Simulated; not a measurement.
# Relaxation around a Ca vacancy in CaV₂O₆

A Ca vacancy in CaV₂O₆, a crystal with space group C2/m: charge state −1, in a supercell of 35 atoms whose total spin moment was set to 1 μB. The atoms were relaxed with PBEsol.

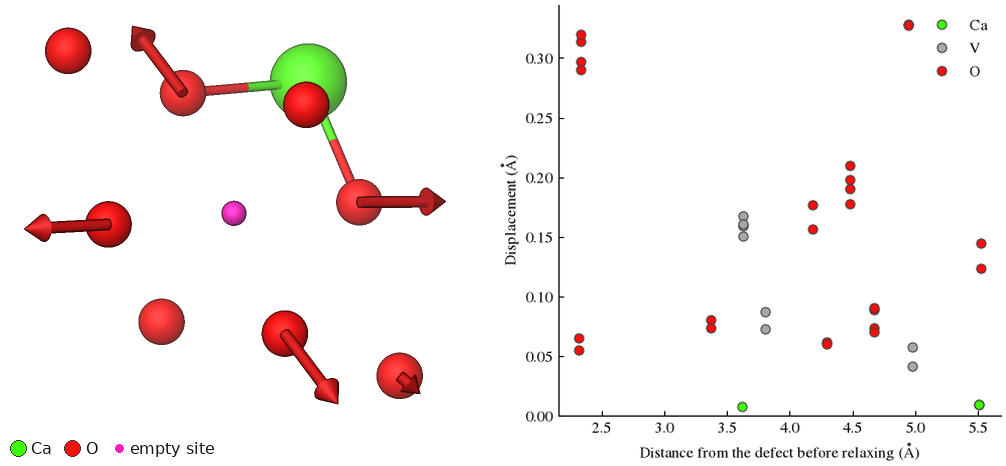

Left: the surroundings of the defect before relaxing, with arrows 5 times as long as the displacements. Right: how far each atom moves.

The nearest neighbours of the empty site are six O. Their distance from it grows from 2.33 to 2.55 Å on average. The largest displacement is 0.33 Å; beyond 3.6 Å, half the shortest distance between a defect and its periodic image, no atom moves by more than 0.33 Å.

The run (relaxation of atoms, PBEsol, spin-polarised, Ca3V8O24, 35 atoms, charge -1, k-mesh 1×1×1, cutoff 420 eV) took 4.9 min on 2 threads of Arm Neoverse V2, shared host.
